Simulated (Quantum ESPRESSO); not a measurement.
# XANES of ZrCl at the Zr L₃ edge

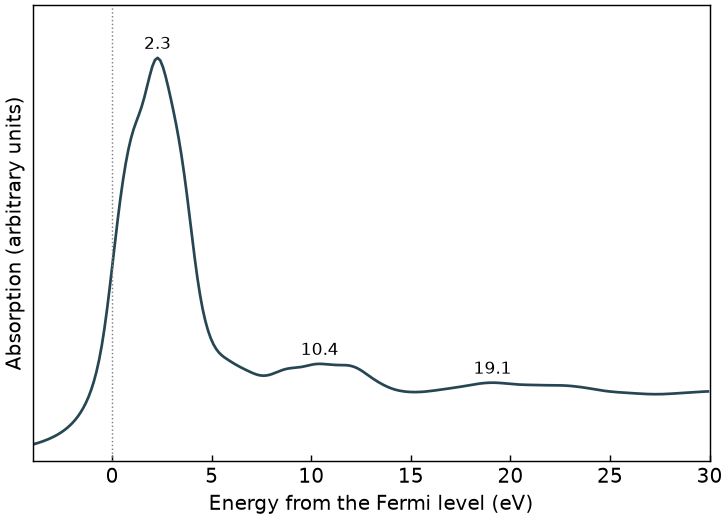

ZrCl in the trigonal space group P3̄m1, a = 3.347 Å and c = 9.568 Å. Nearest to the absorbing atom are three Cl at 2.64 Å and nine Zr at 3.17 to 3.35 Å. Quantum ESPRESSO's XSpectra gave the spectrum, with PBEsol and dipole transitions into the empty bands. One of the 12 atoms of the repeated cell carries a core hole, and the excited electron sits in the lowest empty state. The lines are broadened by a Lorentzian of 0.79 eV half width that widens to 1.75 eV at 25 eV.

The strongest maximum lies 2.3 eV above the Fermi level; further maxima stand at 10.4 eV and 19.1 eV. It climbs through half its greatest height at 0.0 eV. Only the L₃ part is shown: the L₂ edge isn't added. With holes 5.8 Å apart the shape may not be converged with the size of the cell. The structure is taken as given: this run doesn't tell whether it is the form that the compound takes at room conditions.

Values given without a source come from calculations.

Wall times of the underlying runs (PBEsol, ZrCl, cutoff 46 Ry), all on 4 MPI ranks of Arm Neoverse V2, shared host:

| program | run | atoms | k-mesh | core hole | wall time |
| --- | --- | --- | --- | --- | --- |
| Quantum ESPRESSO's pw.x | SCF | 4 | 9×9×3 | – | 18 s |
| Quantum ESPRESSO's pw.x | SCF | 12 | 5×5×3 | XCH | 68 s |
| Quantum ESPRESSO's xspectra.x | absorption spectrum | 12 | 5×5×3 | XCH | 9.9 min |

Each time is that of one step. Some steps read the files of earlier runs, which need not all be listed here.

[This study's Quantum ESPRESSO runs used version 7.5.]
